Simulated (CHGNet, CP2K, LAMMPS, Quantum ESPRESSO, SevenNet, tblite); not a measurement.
# Pressure against volume in a static frame of aqueous Cs+ and SO4 2-, 1.9 mol of salt per kg of water from 330 K (94 atoms), SevenNet 0

Density of this cell: 1.52 g/cm³. The cell holds 94 atoms: 33 O, 1 S, 58 H and 2 Cs. Cell: a = 9.892 Å, b = 9.892 Å, c = 9.892 Å, α = 90.0°, β = 90.0°, γ = 90.0°. 29 H2O, 2 Cs+, 1 SO4 2- placed at random, at 1.52 g/cm³; overlaps pushed apart, then 10 ps at 420 K with Joung-Cheatham ions (J. Phys. Chem. B 112, 9020 (2008)); MMFF94 bonds, angles, torsions, charges and radii (Halgren, J. Comput. Chem. 17, 490 (1996)) in harmonic and 12-6 forms; SPC/E water (Berendsen, Grigera and Straatsma, J. Phys. Chem. 91, 6269 (1987)). Snapshot after 20 ps at 330 K and fixed volume. Then the atoms were relaxed with SevenNet 0 in the fixed cell.

Calculated with SevenNet 0: SevenNet 0, trained on PBE(+U) plane-wave data, no dispersion term. The unchanged cell has V0 = 10.298 Å³ an atom and P0 = 0.476 GPa. It is scaled evenly, and SevenNet 0 relaxes the atoms at each volume before the single point.

| volume (Å³/atom) | pressure (GPa) |
| --- | --- |
| 9.6798 | ? |
| 9.9887 | 1.021 |
| 10.607 | 0.023 |
| 10.915 | -0.1834 |

**Question.** Fit a second-order expansion in ln V to the rows given and extrapolate to the withheld row.

Worked fit:

To second order in u = ln(V/V0), P = P0 − B u + ½ B B′ u², with B the bulk modulus at V0 and B′ its pressure derivative. So v = (P − P0)/u is a line in u, with intercept −B and slope ½ B B′.

| u | v (GPa) |
| --- | --- |
| -0.0304592 | -17.8731 |
| 0.0295588 | -15.3355 |
| 0.0582689 | -11.3216 |

With n = 3: mean u = 0.0191228, mean v = -14.8434, Σ(u − ū)² = 0.0040997, Σ(u − ū)(v − v̄) = 0.28294. Slope b = 0.28294 / 0.0040997 = 69.016; intercept a = v̄ − b ū = -16.163.

So B = 16.2 GPa and B′ = 2b/B = 8.5. At the withheld volume u = -0.06188, v = a + b u = -20.43 GPa, and P = P0 + u v.

Prediction at 9.6798: 1.741 GPa. The run gave 1.261 GPa, so the fit is high by 0.48 GPa (38 % of the value).

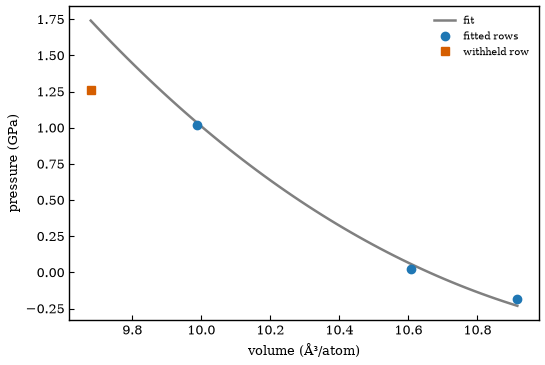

The fit, the rows that it rests on and the withheld row.

B′ = 8.5 rests on three points, and the miss at the fourth puts it in doubt. Among the rows given, the largest miss of the fit is at 10.915, by 0.048 GPa (3.3 % of the range of the table).

Limits: Static cells at zero temperature, with the cell shape held.

Wall times in the study that this comes from, which may hold more runs than are used here (Cs2H58SO33, 94 atoms), on shared hosts:

| program | run | hardware | runs | wall time |
| --- | --- | --- | --- | --- |
| LAMMPS | preparing the cell | 1 thread of Arm Neoverse V1 | 1 | 17 s |

[Hosts, paths, dates, database ids (printed as entryN), source tags and the programs' standing remarks are cut or masked in the printed files.]

[The MMFF94 radii named for the starting cell were scaled by 0.96; in molecules described by MMFF94, hydrogen bound to N, O or S took a small fixed 12-6 site in their place.]

[This study's Quantum ESPRESSO runs used version 7.5.]
